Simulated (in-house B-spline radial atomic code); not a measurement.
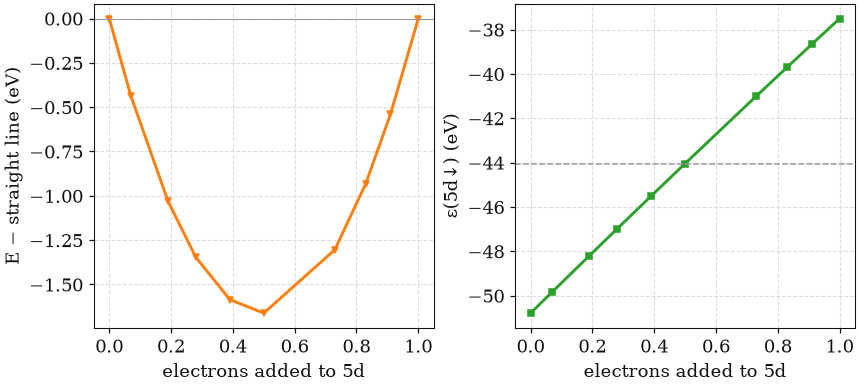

Level of theory: scalar-relativistic (spin-free one-electron X2C) PBEsol, spin-polarised, spherical fractional occupations, Fermi nucleus, basis-set limit. Computed with an in-house B-spline radial code. The occupation of the 5d shell is varied from Pt⁴⁺ ([Xe] 4f14 5d6 (high spin)) to Pt³⁺ ([Xe] 4f14 5d7 (high spin)), with spherical fractional occupations. The plot shows the total energy less the straight line between the end points, and the eigenvalue of 5d↓ (the dashed line is minus the energy to take the whole electron out).

Is the energy convex or concave in the occupation, and by how much?

Answer. The curve is convex (below the straight line), with the largest deviation among the points computed, −1.66 eV, at 0.5. The end points differ by 44.1 eV, the energy to take the electron out. The eigenvalue, which is the slope of the energy (Janak's theorem), moves from −50.8 eV at 0 to −37.5 eV at 1; for a straight line it would stay constant, and a parabola would sag by an eighth of this change, scaled to a whole electron, 1.66 eV. Convexity is the mark of the delocalisation error, which puts fractional charges too low; for p, d and f shells the spherical spreading of the fraction adds to it.

Timing: 10 timed runs behind this took 0.22 to 0.43 s of wall time each (median 0.23 s), on one thread (processor not recorded).
